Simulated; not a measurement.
# Bands of SrGeO₃ along high-symmetry lines

SrGeO₃, cubic, space group Pm3̄m (No. 221); a = 3.804 Å. These bands were computed with PBEsol and spin–orbit coupling (a plane-wave cutoff of 420 eV and 6 × 6 × 6 k-points). Dots are the computed points. Zero is the top of the valence band.

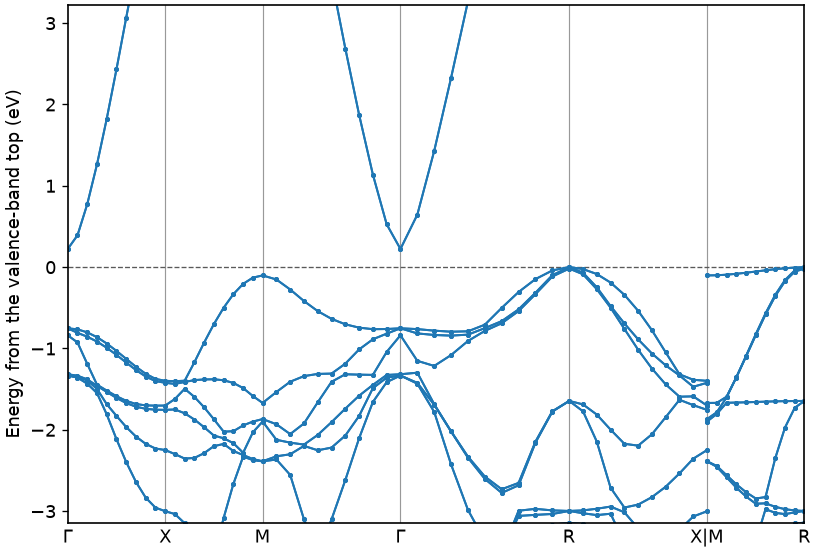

## Read from the plot

1. Where on the path does the valence band peak?
2. Where is the bottom of the conduction band?
3. Is the gap on this path direct, and how large is it?

## Answers

1. At R.
2. At Γ.
3. Indirect, 0.22 eV; the smallest vertical gap is 0.97 eV.

Gaps from PBEsol tend to fall short of measured ones, often by a third or more.

Measured cost: 57 s on 8 threads of Arm Neoverse V2, shared host (SCF, optical response and bands, PBEsol, spin-orbit, SrGeO3, 5 atoms, k-mesh 6×6×6, cutoff 420 eV, dense mesh 8×8×8).
